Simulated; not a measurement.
## Single-point calculation of W3O8 (part 1 of 2)

W3O8 (C222, 11 atoms in the cell), computed with DFT r2SCAN, scalar-relativistic, plane waves, PAW, spin-polarised.

The structure derives from an entry of the Crystallography Open Database. It belongs to a series of runs on one base structure; here: structure reported for this formula (C222, No. 21). Figures and captions count atoms from 1; the log counts them from 0 in places.

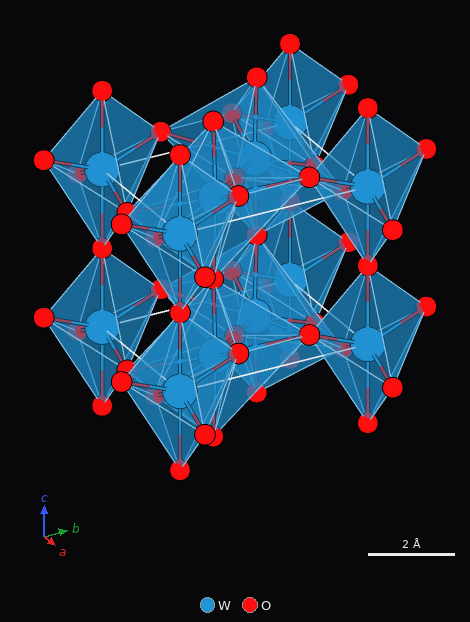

The structure (polyhedral view of the cell of the calculation, seen slightly off an axis; polyhedra are completed across the faces of the cell). An atom can appear more than once, as a periodic image.

Key numbers:

- outcome: converged
- space group (tolerance 0.01 Å): C222 (21)
- electrons treated: 90
- free energy: −35738.3718 eV
- Fermi energy: 11.380 eV
- gap on the k-point mesh: none (metallic)
- net moment of the cell: 1.85 μB
- integrated absolute moment: 2.09 μB
- pressure: −0.10 GPa
- largest force (length of the vector): 4.846 eV/Å
- hardware: 1 thread of Arm Neoverse V2, 24 GiB of memory available, shared host
- wall time: 2.5 min
- peak memory: 0.84 GiB

Remarks:

The electronic state found may not be the lowest one. The program warns: spin is on but no starting moments are given. Spin–orbit coupling is left out, which matters for W.

Input file:
```yaml
crystal:
  lattice:
    - [3.193, -5.215, 0.0]
    - [3.193, 5.215, 0.0]
    - [0.0, 0.0, 3.798]
  atoms:
    - { symbol: W, position: [0.0, 0.0, 0.0] }
    - { symbol: W, position: [0.676, 0.324, 0.0] }
    - { symbol: W, position: [0.324, 0.676, 0.0] }
    - { symbol: O, position: [0.5, 0.5, 0.0] }
    - { symbol: O, position: [0.0, 0.0, 0.5] }
    - { symbol: O, position: [0.698, 0.302, 0.5] }
    - { symbol: O, position: [0.302, 0.698, 0.5] }
    - { symbol: O, position: [0.005, 0.309, 0.15] }
    - { symbol: O, position: [0.995, 0.691, 0.15] }
    - { symbol: O, position: [0.309, 0.005, 0.85] }
    - { symbol: O, position: [0.691, 0.995, 0.85] }
basis:
  ecutwfc: 500
kpoints:
  mp_grid: { grid: [4, 4, 6] }
hamiltonian:
  xc: r2scan
scf:
  occupations: { method: gaussian, width: 0.1 }
  lower_state_search: "off"
output:
  forces: true
  stress: true
  eigenvalues: true
  populations: true
magnetization:
  spin_polarized: true
```

Launch command:
```bash
dft run input.yaml --threads 1 --pin off --max-ram 3072MiB --backend cpu --events-out ev --progress --plain --runs-dir out
```

What the program printed:
```
band count auto-derived: 62 (N_el = 90.0; filled up to band 45; 56 by the electrons, moments and atoms)
Engine: dft, aarch64-unknown-linux-gnu
Pseudopotentials: kind: paw
Pseudopotential: W, paw, valence charge 14, recommended cutoff 500 eV (meta_gga), W.paw
Pseudopotential: O, paw, valence charge 6, recommended cutoff 500 eV (meta_gga), O.paw
Functional definition: r2SCAN
  parameter k0 = 0.174
  parameter k1 = 0.065
  parameter a1 = 4.9479
  exchange = r2scan_x(k0 = k0, k1 = k1, a1 = a1)
  correlation = r2scan_c
Crystal: 11 atoms, lattice volume = 126.485 Å³
Basis set: ecut = 500 eV, 3189 PW (Γ), exchange–correlation on 180×180×120 points (64 copies of the dense FFT grid, shifted against one another)
Bands: 62, of which v1, the nominal top of the filled ones, is band 45 counted from 1 (44 counted from 0)
Symmetry: 4 space group operations
Space group: C222 (ITA 21), of the structure as read, at distance tolerance 5.0e-5 Å
k-points: 28 of 96 (time reversal used)
Non-local potential: W, projectors of the file, l = 0: 3, l = 1: 2, l = 2: 2, l = 3: 1
Non-local potential: O, projectors of the file, l = 0: 2, l = 1: 2, l = 2: 1
PAW form: soft (Blöchl's): semilocal exchange-correlation on the pseudo side does not see the compensation charge
PAW frozen core: W, regenerated for the run's functional (the file was generated under x = pbe(κ = 0.804, μ = 0.2195149727645171), c = pbe(β = 0.06672455060314922))
PAW frozen core: O, regenerated for the run's functional (the file was generated under x = pbe(κ = 0.804, μ = 0.2195149727645171), c = pbe(β = 0.06672455060314922))
PAW one-centre angular grid: W, 590 points (default); XC on 160 Gauss nodes
PAW one-centre angular grid: O, 302 points (default); XC on 160 Gauss nodes
Initial density: superposition of atomic densities (chi_scale 0.1, normalization cell, long waves kept (reshape's long-wave potential 0.02 eV rms))
Initial wavefunctions: pseudopotential atomic-orbital guess
Functional: x = r2scan, c = r2scan; τ floored in thin density (d = 2e-4 eV/Å³)
SCF iter   1: F=-35725.434574 eV  HF=-35741.732125 eV  |F-HF|=1.63e1  |Δ(HF+E_count)|=         —  Δρ=6.32e-2 (↑6.32e-2 ↓6.32e-2)  dr2=2.18e1  dr2_τ=6.24e-1  dr2_m=0.00e0  M=0.000 μB ∫|m|=0.000 μB  β_m=0.30  ethr=3.10e-3  ⟨swp⟩=5.8  Hψ=7060  notcnv=0  defer=16
preconditioner: auto → Kerker (q_TF=auto, 2.578 Å⁻¹)  [metal: Δε(μ)=0.006 eV  Ē_g=14.127 eV  σ=0.100 eV  W_gap=0.04  n_scr=36 (ndim 8)  ℏωp=26.8 eV  f_vac=0.021  D(μ)=7.08/eV (n_scr^D=68)]
spin=Collinear: Kerker preconditioning applied to the charge; magnetization (m = ρ↑ − ρ↓) channel mixes plain (no charge-response kernel on spin).
SCF iter   2: F=-35736.042697 eV  HF=-35738.376027 eV  |F-HF|=2.33e0  |Δ(HF+E_count)|=    3.36e0  Δρ=3.12e-2 (↑3.12e-2 ↓3.12e-2)  dr2=4.76e0  dr2_τ=1.34e-1  dr2_m=0.00e0  M=0.000 μB ∫|m|=0.000 μB  β_m=0.41  ethr=3.10e-3  ⟨swp⟩=2.0  Hψ=3268  notcnv=0  defer=247
SCF iter   3: F=-35736.203259 eV  HF=-35735.809705 eV  |F-HF|=3.94e-1  |Δ(HF+E_count)|=    2.57e0  Δρ=3.26e-2 (↑3.26e-2 ↓3.18e-2)  dr2=1.01e0  dr2_τ=1.30e-1  dr2_m=8.37e-1  M=3.457 μB ∫|m|=3.457 μB  ethr=3.10e-3  ⟨swp⟩=2.5  Hψ=2819  notcnv=0  defer=248
Mixer restart at iter 3: flushing history
SCF iter   4: F=-35738.096828 eV  HF=-35738.211542 eV  |F-HF|=1.15e-1  |Δ(HF+E_count)|=         —  Δρ=2.01e-2 (↑2.01e-2 ↓1.91e-2)  dr2=8.44e-1  dr2_τ=3.10e-2  dr2_m=1.68e-1  M=1.952 μB ∫|m|=2.054 μB  β_m=0.41  ethr=1.13e-3  ⟨swp⟩=3.8  Hψ=7764  notcnv=0  defer=455
SCF iter   5: F=-35738.293411 eV  HF=-35738.288976 eV  |F-HF|=4.44e-3  |Δ(HF+E_count)|=   7.74e-2  Δρ=1.31e-2 (↑1.29e-2 ↓1.31e-2)  dr2=3.65e-1  dr2_τ=8.32e-3  dr2_m=7.48e-2  M=1.912 μB ∫|m|=2.017 μB  β_m=0.71  ethr=9.38e-4  ⟨swp⟩=1.6  Hψ=4248  notcnv=0  defer=484
SCF iter   6: F=-35738.348148 eV  HF=-35738.371812 eV  |F-HF|=2.37e-2  |Δ(HF+E_count)|=   8.28e-2  Δρ=3.81e-3 (↑3.81e-3 ↓2.75e-3)  dr2=6.37e-2  dr2_τ=3.25e-3  dr2_m=2.27e-3  M=1.850 μB ∫|m|=2.020 μB  β_m=0.73  ethr=4.05e-4  ⟨swp⟩=2.4  Hψ=4993  notcnv=0  defer=484
SCF iter   7: F=-35738.363518 eV  HF=-35738.372459 eV  |F-HF|=8.94e-3  |Δ(HF+E_count)|=   6.47e-4  Δρ=1.63e-3 (↑1.63e-3 ↓1.52e-3)  dr2=2.05e-2  dr2_τ=3.79e-4  dr2_m=2.75e-4  M=1.817 μB ∫|m|=2.026 μB  β_m=0.80  ethr=7.08e-5  ⟨swp⟩=2.2  Hψ=5213  notcnv=0  defer=509
SCF iter   8: F=-35738.370019 eV  HF=-35738.371879 eV  |F-HF|=1.86e-3  |Δ(HF+E_count)|=   5.80e-4  Δρ=7.98e-4 (↑7.98e-4 ↓6.91e-4)  dr2=5.17e-3  dr2_τ=7.03e-5  dr2_m=3.04e-5  M=1.822 μB ∫|m|=2.046 μB  β_m=0.88  ethr=2.28e-5  ⟨swp⟩=1.9  Hψ=4577  notcnv=0  defer=522
SCF iter   9: F=-35738.371508 eV  HF=-35738.371753 eV  |F-HF|=2.45e-4  |Δ(HF+E_count)|=   1.27e-4  Δρ=3.29e-4 (↑3.19e-4 ↓3.29e-4)  dr2=7.19e-4  dr2_τ=1.37e-5  dr2_m=8.42e-6  M=1.822 μB ∫|m|=2.055 μB  β_m=0.93  ethr=5.74e-6  ⟨swp⟩=2.1  Hψ=4785  notcnv=0  defer=529
SCF iter  10: F=-35738.371596 eV  HF=-35738.371791 eV  |F-HF|=1.94e-4  |Δ(HF+E_count)|=   3.78e-5  Δρ=2.57e-4 (↑2.57e-4 ↓2.33e-4)  dr2=3.35e-4  dr2_τ=8.42e-6  dr2_m=4.74e-6  M=1.827 μB ∫|m|=2.059 μB  β_m=0.87  ethr=7.99e-7  ⟨swp⟩=2.0  Hψ=4978  notcnv=0  defer=531
SCF iter  11: F=-35738.371760 eV  HF=-35738.371768 eV  |F-HF|=7.59e-6  |Δ(HF+E_count)|=   2.28e-5  Δρ=9.73e-5 (↑9.73e-5 ↓6.43e-5)  dr2=3.76e-5  dr2_τ=7.99e-7  dr2_m=2.77e-6  M=1.830 μB ∫|m|=2.062 μB  β_m=0.94  ethr=3.72e-7  ⟨swp⟩=2.0  Hψ=4818  notcnv=0  defer=531
SCF iter  12: F=-35738.371764 eV  HF=-35738.371774 eV  |F-HF|=1.01e-5  |Δ(HF+E_count)|=   6.68e-6  Δρ=8.14e-5 (↑4.76e-5 ↓8.14e-5)  dr2=1.71e-5  dr2_τ=6.79e-7  dr2_m=1.55e-6  M=1.834 μB ∫|m|=2.066 μB  β_m=0.82  ethr=4.18e-8  ⟨swp⟩=2.1  Hψ=5044  notcnv=0  defer=557
SCF iter  13: F=-35738.371776 eV  HF=-35738.371776 eV  |F-HF|=4.19e-7  |Δ(HF+E_count)|=   1.66e-6  Δρ=4.68e-5 (↑4.68e-5 ↓3.54e-5)  dr2=2.96e-6  dr2_τ=2.69e-7  dr2_m=1.09e-6  M=1.836 μB ∫|m|=2.068 μB  β_m=0.80  ethr=1.89e-8  ⟨swp⟩=2.0  Hψ=4870  notcnv=0  defer=557
SCF iter  14: F=-35738.371780 eV  HF=-35738.371779 eV  |F-HF|=1.04e-6  |Δ(HF+E_count)|=   2.63e-6  Δρ=3.53e-5 (↑2.48e-5 ↓3.53e-5)  dr2=5.16e-7  dr2_τ=7.84e-8  dr2_m=9.25e-7  M=1.838 μB ∫|m|=2.071 μB  β_m=0.90  ethr=3.29e-9  ⟨swp⟩=2.0  Hψ=5225  notcnv=0  defer=557
SCF iter  15: F=-35738.371783 eV  HF=-35738.371782 eV  |F-HF|=6.29e-7  |Δ(HF+E_count)|=   3.30e-6  Δρ=2.75e-5 (↑2.25e-5 ↓2.75e-5)  dr2=3.90e-7  dr2_τ=5.77e-8  dr2_m=6.29e-7  M=1.841 μB ∫|m|=2.074 μB  β_m=0.95  ethr=5.73e-10  ⟨swp⟩=2.3  Hψ=5501  notcnv=0  defer=557
SCF iter  16: F=-35738.371785 eV  HF=-35738.371785 eV  |F-HF|=4.08e-7  |Δ(HF+E_count)|=   2.62e-6  Δρ=2.32e-5 (↑1.68e-5 ↓2.32e-5)  dr2=2.77e-7  dr2_τ=4.30e-8  dr2_m=3.84e-7  M=1.843 μB ∫|m|=2.078 μB  β_m=0.84  ethr=4.33e-10  ⟨swp⟩=2.6  Hψ=5555  notcnv=0  defer=557
SCF iter  17: F=-35738.371789 eV  HF=-35738.371788 eV  |F-HF|=2.39e-8  |Δ(HF+E_count)|=   3.80e-6  Δρ=7.37e-6 (↑6.86e-6 ↓7.37e-6)  dr2=1.34e-7  dr2_τ=3.10e-9  dr2_m=3.67e-8  M=1.849 μB ∫|m|=2.086 μB  β_m=0.99  ethr=3.08e-10  ⟨swp⟩=3.2  Hψ=7657  notcnv=0  defer=557
iter 18 did not close the SCF: its close was put off for a magnetic moment that had not settled (scf_convergence_deferred on its scf_iter line)
SCF iter  18: F=-35738.371789 eV  HF=-35738.371789 eV  |F-HF|=2.62e-8  |Δ(HF+E_count)|=   3.66e-7  Δρ=2.82e-6 (↑2.24e-6 ↓2.82e-6)  dr2=4.68e-8  dr2_τ=6.64e-10  dr2_m=1.98e-9  M=1.851 μB ∫|m|=2.088 μB  β_m=0.99  ethr=1.11e-10  ⟨swp⟩=12.0  Hψ=17724  notcnv=0
SCF iter  19: F=-35738.371789 eV  HF=-35738.371789 eV  |F-HF|=1.62e-8  |Δ(HF+E_count)|=   1.29e-8  Δρ=2.66e-6 (↑2.66e-6 ↓2.33e-6)  dr2=2.49e-8  dr2_τ=8.86e-10  dr2_m=6.63e-10  M=1.851 μB ∫|m|=2.088 μB  ethr=5.20e-11  ⟨swp⟩=2.0  Hψ=10908  notcnv=0
SCF 1 converged in 19 iterations: F = -35738.371789 eV  dr2 = 2.49e-8
  greatest PAW one-centre occupation: 0.999 electrons in one spin orbital (limit 2), on the W atom at site 2 (counted from 0), in its partial waves of l = 0
```

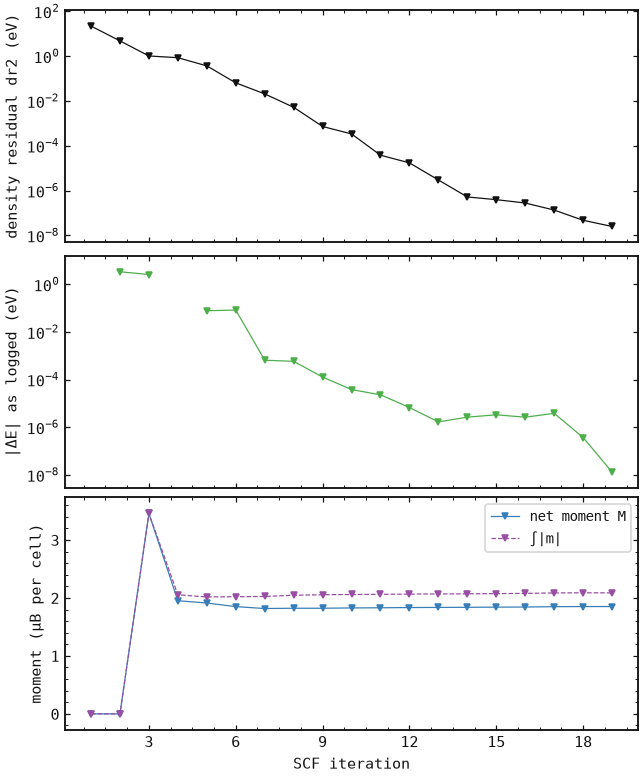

Convergence of the self-consistent field: density residual dr2, size of the energy change and magnetic moment against the SCF iteration. The residual falls at every step. The net moment goes from 0.0 to 1.9 μB per cell, with excursions between 0.0 and 3.5 on the way.
